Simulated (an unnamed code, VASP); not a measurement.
**AlN: VASP beside the unnamed code**

Aim: how closely do two programs agree when they are given the same cell, functional and k mesh?

Method: plane waves, with VASP 6.6.1 beside it; zone-centre phonons at LDA and relaxation of cell and atoms at r2SCAN with rVV10, in the unnamed code.

## 1. Set-up

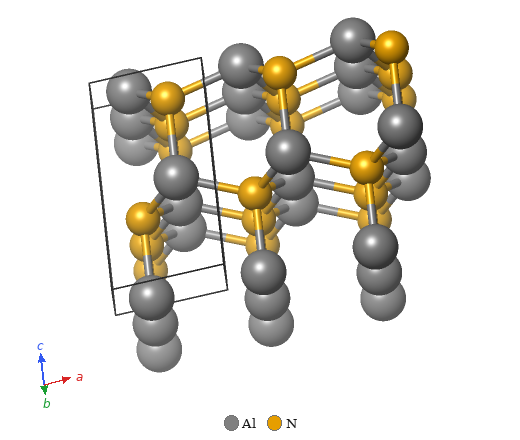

Start, viewed from a free direction; aluminium grey, nitrogen orange. 3×3×1 cells are drawn. Some periodic images of atoms are drawn too.

## 2. VASP: zone-centre phonons, LDA

Second derivatives magnify differences that forces hide, and they need a tight electronic threshold.

Lines of VASP's logs that name or quote its potential files are left out.

The input, INCAR:

```
SYSTEM = AlN
PREC = Accurate
ENCUT = 520
EDIFF = 1E-08
NELM = 100
ISMEAR = 0
SIGMA = 0.03
LREAL = .FALSE.
ALGO = Normal
GGA = CA
NBANDS = 14
LORBIT = 11
LWAVE = .FALSE.
LCHARG = .FALSE.
KPAR = 8
IBRION = 6
NFREE = 2
POTIM = 0.015
NSW = 1
ISIF = 2
```

The input, POSCAR:

```
AlN
1.0
    3.0917057947      0.0000000000      0.0000000000
   -1.5458528973      2.6774957593      0.0000000000
    0.0000000000      0.0000000000      4.9487592084
Al N
2 2
Direct
    0.6666666667      0.3333333333      0.5015356645
    0.3333333333      0.6666666667      0.0015356645
    0.6666666667      0.3333333333      0.8834643355
    0.3333333333      0.6666666667      0.3834643355
```

The input, KPOINTS:

```
Automatic mesh
0
Gamma
12 12 6
0 0 0
```

PAW data sets: Al and N (LDA family, release 64).

Launch:

```bash
mpirun -np 8 vasp_std
```

Numbers of over 12 decimals in the logs are rounded to 6 here.

The log of the run:

```text
[banner, memory and clock lines left out]
running    8 mpi-ranks, on    1 nodes
 distrk:  each k-point on    1 cores,    8 groups
 distr:  one band on    1 cores,    1 groups

 POSCAR found type information on POSCAR AlN
 POSCAR found :  2 types and       4 ions
|                                                                             |
|           W    W    AA    RRRRR   N    N  II  N    N   GGGG   !!!           |
|           W    W   A  A   R    R  NN   N  II  NN   N  G    G  !!!           |
|           W    W  A    A  R    R  N N  N  II  N N  N  G       !!!           |
|           W WW W  AAAAAA  RRRRR   N  N N  II  N  N N  G  GGG   !            |
|           WW  WW  A    A  R   R   N   NN  II  N   NN  G    G                |
|           W    W  A    A  R    R  N    N  II  N    N   GGGG   !!!           |
|                                                                             |
|     For optimal performance we recommend to set                             |
|       NCORE = 2 up to number-of-cores-per-socket                            |
|     NCORE specifies how many cores store one orbital (NPAR=cpu/NCORE).      |
|     This setting can greatly improve the performance of VASP for DFT.       |
|     The default, NCORE=1 might be grossly inefficient on modern             |
|     multi-core architectures or massively parallel machines. Do your        |
|     Unfortunately you need to use the default for GW and RPA                |
|     calculations (for HF NCORE is supported but not extensively tested      |
|     yet).                                                                   |
|                                                                             |

 LDA part: xc-table for (Slater(with rela. corr.)+CA(PZ))
 , standard interpolation
 POSCAR, INCAR and KPOINTS ok, starting setup
 FFT: planning ... GRIDC
 FFT: planning ... GRID_SOFT
 FFT: planning ... GRID
 WAVECAR not read
 entering main loop
       N       E                     dE             d eps       ncg     rms          rms(c)
DAV:   1     0.423655772925E+02    0.42366E+02   -0.74581E+03  2128   0.102E+03
DAV:   2    -0.342798520092E+02   -0.76645E+02   -0.69681E+02  2912   0.194E+02
DAV:   3    -0.379517307943E+02   -0.36719E+01   -0.36571E+01  2872   0.444E+01
DAV:   4    -0.379737982674E+02   -0.22067E-01   -0.22065E-01  2392   0.412E+00
DAV:   5    -0.379740208153E+02   -0.22255E-03   -0.22254E-03  2788   0.410E-01    0.124E+01
DAV:   6    -0.329435384985E+02    0.50305E+01   -0.14193E+01  2494   0.275E+01    0.444E+00
DAV:   7    -0.329012777431E+02    0.42261E-01   -0.72856E-01  2548   0.540E+00    0.282E+00
DAV:   8    -0.328463638905E+02    0.54914E-01   -0.87212E-02  2482   0.263E+00    0.400E-01
DAV:   9    -0.328412548497E+02    0.51090E-02   -0.12652E-02  2788   0.796E-01    0.218E-01
DAV:  10    -0.328414336991E+02   -0.17885E-03   -0.87027E-04  2404   0.203E-01    0.113E-01
DAV:  11    -0.328413778288E+02    0.55870E-04   -0.11272E-04  2770   0.855E-02    0.211E-02
DAV:  12    -0.328413773411E+02    0.48773E-06   -0.23143E-06  2602   0.116E-02    0.534E-03
DAV:  13    -0.328413771702E+02    0.17092E-06   -0.10292E-06  2848   0.768E-03    0.951E-04
DAV:  14    -0.328413771892E+02   -0.19022E-07   -0.17810E-08  2308   0.108E-03    0.133E-03
DAV:  15    -0.328413771880E+02    0.12392E-08   -0.81104E-09  1790   0.709E-04
   1 F= -.32841377E+02 E0= -.32841377E+02  d E =-.459289E-11
[... from here on, the cycles between the ionic steps are left out ...]
   2 F= -.32839531E+02 E0= -.32839531E+02  d E =-.104670E-10
   3 F= -.32839531E+02 E0= -.32839531E+02  d E =-.298962E-25
   4 F= -.32838867E+02 E0= -.32838867E+02  d E =-.431273E-14
   5 F= -.32838985E+02 E0= -.32838985E+02  d E =-.615675E-20
   6 F= -.32839523E+02 E0= -.32839523E+02  d E =-.143980E-22
   7 F= -.32839523E+02 E0= -.32839523E+02  d E =-.675973E-23
   8 F= -.32839141E+02 E0= -.32839141E+02  d E =-.557839E-21
 Finite differences progress:
  Degree of freedom:   4/  4
  Displacement:        1/  2
  Total:               7/  8
 bond charge predicted
       N       E                     dE             d eps       ncg     rms          rms(c)
DAV:   1    -0.328421049689E+02   -0.29643E-02   -0.31236E+00  2800   0.138E+01    0.312E-01
DAV:   2    -0.328399520464E+02    0.21529E-02   -0.21584E-02  3682   0.126E+00    0.142E-01
DAV:   3    -0.328390240359E+02    0.92801E-03   -0.22239E-03  3388   0.453E-01    0.374E-02
DAV:   4    -0.328390395127E+02   -0.15477E-04   -0.44993E-04  3448   0.157E-01    0.225E-02
DAV:   5    -0.328390345363E+02    0.49764E-05   -0.59672E-06  3730   0.238E-02    0.962E-03
DAV:   6    -0.328390338790E+02    0.65729E-06   -0.14104E-06  3220   0.103E-02    0.241E-03
DAV:   7    -0.328390338639E+02    0.15108E-07   -0.14332E-07  3586   0.372E-03    0.109E-03
DAV:   8    -0.328390338623E+02    0.16165E-08   -0.16150E-08  2712   0.144E-03
   9 F= -.32839034E+02 E0= -.32839034E+02  d E =-.123857E-14
 Finite differences progress:
  Degree of freedom:   4/  4
  Displacement:        2/  2
  Total:               8/  8
```

Hardware: 8 MPI ranks of AMD EPYC 7R43 (Zen 3), shared host.

Parts of OUTCAR (step 2):

```text
ion  position               nearest neighbor table
   1  0.667  0.333  0.502-   4 1.88   4 1.88   4 1.88   3 1.89   2 3.05   2 3.05   2 3.05   2 3.05
                             2 3.05   2 3.05
   2  0.333  0.667  0.002-   3 1.88   3 1.88   3 1.88   4 1.89   1 3.05   1 3.05   1 3.05   1 3.05
                             1 3.05   1 3.05
   3  0.667  0.333  0.883-   2 1.88   2 1.88   2 1.88   1 1.89
   4  0.333  0.667  0.383-   1 1.88   1 1.88   1 1.88   2 1.89

  LATTYP: Found a hexagonal cell.
 ALAT       =     3.0917057947
 C/A-ratio  =     1.6006565750

 Subroutine GETGRP returns: Found 12 space group operations
 (whereof  6 operations were pure point group operations)

The static configuration has the point symmetry C_3v.
 The point group associated with its full space group is C_6v.

 Found     76 irreducible k-points:

   k-points           NKPTS =     76   k-points in BZ     NKDIM =     76   number of bands    NBANDS=     14

   dimension x,y,z NGX =    24 NGY =   24 NGZ =   40
   dimension x,y,z NGXF=    48 NGYF=   48 NGZF=   80

   ENCUT  =  520.0 eV  38.22 Ry    6.18 a.u.   5.75  5.75  9.20*2*pi/ulx,y,z

   NELECT =      16.0000    total number of electrons

 k-points in reciprocal lattice and weights: Automatic mesh
   0.00000000  0.00000000  0.00000000       0.001
   0.08333333  0.00000000  0.00000000       0.007
   0.16666667  0.00000000  0.00000000       0.007
   0.25000000  0.00000000  0.00000000       0.007
   0.33333333 -0.00000000  0.00000000       0.007
   0.41666667  0.00000000  0.00000000       0.007
   0.50000000  0.00000000  0.00000000       0.003
   0.08333333  0.08333333  0.00000000       0.007
   0.16666667  0.08333333  0.00000000       0.014
[...]
13      17.4247      0.00000
    ...

 k-point     3 :       0.1667    0.0000    0.0000
  band No.  band energies     occupation
    ...
      4       3.7588      2.00000
      5       4.5829      2.00000
      6       4.8031      2.00000
      7       5.7898      2.00000
      8       5.8851      2.00000
      9      11.7102      0.00000
     10      13.8188      0.00000
     11      15.2039      0.00000
     12      15.8278      0.00000
     13      18.1195      0.00000
    ...

 k-point     4 :       0.2500    0.0000    0.0000
  band No.  band energies     occupation
    ...
      4       2.5591      2.00000
      5       3.6034      2.00000
      6       4.4794      2.00000
      7       5.6132      2.00000
      8       5.6650      2.00000
      9      12.3428      0.00000
     10      13.6514      0.00000
     11      14.1274      0.00000
     12      16.1253      0.00000
     13      17.6574      0.00000
    ...

 k-point     5 :       0.3333   -0.0000    0.0000
  band No.  band energies     occupation
    ...
      4       1.5314      2.00000
      5       2.7178      2.00000
      6       4.1989      2.00000
      7       5.1696      2.00000
      8       5.5263      2.00000
      9      12.2677      0.00000
     10      12.6962      0.00000
     11      14.1041      0.00000
     12      16.3930      0.00000
     13      17.3850      0.00000
    ...

  Total       -0.0884714     -0.0884714      0.2038886     -0.0000000      0.0000000      0.0000000
  in kB       -3.4601113     -3.4601113      7.9740735     -0.0000000      0.0000000      0.0000000
  external PRESSURE =       0.3512836 kB  Pullay stress =       0.0000000 kB

  energy-cutoff  :      520.00
  volume of cell :       40.97
      direct lattice vectors                 reciprocal lattice vectors
     3.091705795  0.000000000  0.000000000     0.323446041  0.186741659  0.000000000
    -1.545852897  2.677495759  0.000000000     0.000000000  0.373483318  0.000000000
     0.000000000  0.000000000  4.948759208     0.000000000  0.000000000  0.202070854

 POSITION                                       TOTAL-FORCE (eV/Angst)
 -----------------------------------------------------------------------------------
      1.54585      0.89250      2.48198        -0.000000     -0.000000     -0.108527
     -0.00000      1.78500      0.00760        -0.000000      0.000000     -0.099542
      1.54585      0.89250      4.35705         0.000000      0.000000      0.314388
     -0.00000      1.78500      1.89767        -0.000000     -0.000000     -0.106319
 -----------------------------------------------------------------------------------
    total drift:                               -0.000000      0.000000     -0.000550

  FREE ENERGIE OF THE ION-ELECTRON SYSTEM (eV)
  ---------------------------------------------------
  free  energy   TOTEN  =       -32.8390338623 eV

  energy  without entropy=      -32.8390338623  energy(sigma->0) =      -32.83903386

 Eigenvectors and eigenvalues of the dynamical matrix
 ----------------------------------------------------

   1 f  =   21.922891 THz   137.745585 2PiTHz  731.268922 cm-1    90.665750 meV
             X         Y         Z           dx          dy          dz
      1.545853  0.892499  2.481979     0.000000    0.000000    0.007382
     -0.000000  1.784997  0.007600     0.000000    0.000000   -0.007382
      1.545853  0.892499  4.372052    -0.000000   -0.000000   -0.707068
     -0.000000  1.784997  1.897673    -0.000000   -0.000000    0.707068

   2 f  =   20.434485 THz   128.393658 2PiTHz  681.621063 cm-1    84.510203 meV
             X         Y         Z           dx          dy          dz
      1.545853  0.892499  2.481979     0.137194    0.389853    0.000000
     -0.000000  1.784997  0.007600     0.137194    0.389853    0.000000
      1.545853  0.892499  4.372052    -0.190461   -0.541218   -0.000000
     -0.000000  1.784997  1.897673    -0.190461   -0.541218   -0.000000

   3 f  =   20.434485 THz   128.393658 2PiTHz  681.621063 cm-1    84.510203 meV
             X         Y         Z           dx          dy          dz
      1.545853  0.892499  2.481979    -0.389853    0.137194   -0.000000
     -0.000000  1.784997  0.007600    -0.389853    0.137194   -0.000000
      1.545853  0.892499  4.372052     0.541218   -0.190461    0.000000
     -0.000000  1.784997  1.897673     0.541218   -0.190461    0.000000

   4 f  =   20.108381 THz   126.344685 2PiTHz  670.743398 cm-1    83.161545 meV
             X         Y         Z           dx          dy          dz
      1.545853  0.892499  2.481979    -0.127059   -0.361059   -0.000000
     -0.000000  1.784997  0.007600     0.127059    0.361059   -0.000000
      1.545853  0.892499  4.372052    -0.197363   -0.560839    0.000000
     -0.000000  1.784997  1.897673     0.197363    0.560839    0.000000

   5 f  =   20.108381 THz   126.344685 2PiTHz  670.743398 cm-1    83.161545 meV
             X         Y         Z           dx          dy          dz
      1.545853  0.892499  2.481979     0.361059   -0.127059    0.000000
     -0.000000  1.784997  0.007600    -0.361059    0.127059    0.000000
      1.545853  0.892499  4.372052     0.560839   -0.197363   -0.000000
     -0.000000  1.784997  1.897673    -0.560839    0.197363   -0.000000

   6 f  =   18.710561 THz   117.561921 2PiTHz  624.117129 cm-1    77.380627 meV
             X         Y         Z           dx          dy          dz
      1.545853  0.892499  2.481979    -0.000000   -0.000000    0.413298
     -0.000000  1.784997  0.007600     0.000000    0.000000    0.413298
      1.545853  0.892499  4.372052    -0.000000   -0.000000   -0.573746
     -0.000000  1.784997  1.897673     0.000000    0.000000   -0.573746

   7 f  =   16.593385 THz   104.259315 2PiTHz  553.495757 cm-1    68.624697 meV
             X         Y         Z           dx          dy          dz
      1.545853  0.892499  2.481979     0.000000    0.000000   -0.707068
     -0.000000  1.784997  0.007600    -0.000000   -0.000000    0.707068
      1.545853  0.892499  4.372052     0.000000    0.000000   -0.007382
     -0.000000  1.784997  1.897673    -0.000000   -0.000000    0.007382

   8 f  =    7.174966 THz    45.081639 2PiTHz  239.331095 cm-1    29.673261 meV
             X         Y         Z           dx          dy          dz
      1.545853  0.892499  2.481979    -0.197375   -0.560835   -0.000000
     -0.000000  1.784997  0.007600     0.197375    0.560835    0.000000
      1.545853  0.892499  4.372052     0.127067    0.361057    0.000000
     -0.000000  1.784997  1.897673    -0.127067   -0.361057    0.000000

   9 f  =    7.174966 THz    45.081639 2PiTHz  239.331095 cm-1    29.673261 meV
             X         Y         Z           dx          dy          dz
      1.545853  0.892499  2.481979     0.560835   -0.197375   -0.000000
     -0.000000  1.784997  0.007600    -0.560835    0.197375   -0.000000
      1.545853  0.892499  4.372052    -0.361057    0.127067   -0.000000
     -0.000000  1.784997  1.897673     0.361057   -0.127067   -0.000000

  10 f/i=    0.000129 THz     0.000810 2PiTHz    0.004299 cm-1     0.000533 meV
             X         Y         Z           dx          dy          dz
      1.545853  0.892499  2.481979    -0.000000   -0.000000    0.573746
     -0.000000  1.784997  0.007600    -0.000000   -0.000000    0.573746
      1.545853  0.892499  4.372052    -0.000000   -0.000000    0.413298
     -0.000000  1.784997  1.897673    -0.000000   -0.000000    0.413298

  11 f/i=    0.000475 THz     0.002987 2PiTHz    0.015859 cm-1     0.001966 meV
             X         Y         Z           dx          dy          dz
      1.545853  0.892499  2.481979    -0.530197   -0.219278   -0.000000
     -0.000000  1.784997  0.007600    -0.530197   -0.219278   -0.000000
      1.545853  0.892499  4.372052    -0.381915   -0.157952   -0.000000
     -0.000000  1.784997  1.897673    -0.381915   -0.157952   -0.000000

  12 f/i=    0.000475 THz     0.002987 2PiTHz    0.015859 cm-1     0.001966 meV
             X         Y         Z           dx          dy          dz
      1.545853  0.892499  2.481979    -0.219278    0.530197    0.000000
     -0.000000  1.784997  0.007600    -0.219278    0.530197    0.000000
      1.545853  0.892499  4.372052    -0.157952    0.381915    0.000000
     -0.000000  1.784997  1.897673    -0.157952    0.381915    0.000000

 ELASTIC MODULI CONTR FROM IONIC RELAXATION (kBar)
 Direction    XX          YY          ZZ          XY          YZ          ZX
 --------------------------------------------------------------------------------
 XX        -782.9393    372.6331    455.3065     -0.0000      0.0000      0.0000
 YY         372.6331   -782.9393    455.3065     -0.0000     -0.0000     -0.0000
 ZZ         455.3065    455.3065  -1010.4845      0.0000     -0.0000      0.0000
 XY          -0.0000     -0.0000      0.0000   -577.7862      0.0000     -0.0000
 YZ           0.0000     -0.0000     -0.0000     -0.0000   -158.9107     -0.0000
 ZX           0.0000     -0.0000      0.0000     -0.0000     -0.0000   -158.9107
 --------------------------------------------------------------------------------

 total charge
# of ion       s       p       d       tot
------------------------------------------
    1        0.378   0.462   0.000   0.840
    2        0.378   0.462   0.000   0.840
    3        1.211   2.626   0.000   3.837
    4        1.211   2.626   0.000   3.837
--------------------------------------------------
tot          3.178   6.174   0.000   9.352

[... 1 further part left out ...]
```

[end of part 1 of 2]

[Lines on the potential files, build, host, timing and source positions are cut from VASP's logs without a mark.]

[Logs are printed without paths, hosts, clocks, repeated set-up lines and the standing remarks that a program may print on its own settings, such as how far it seeks lower states.]

[Hosts, paths, dates, database ids (printed as entryN), source tags and the programs' standing remarks are cut or masked in the printed files.]
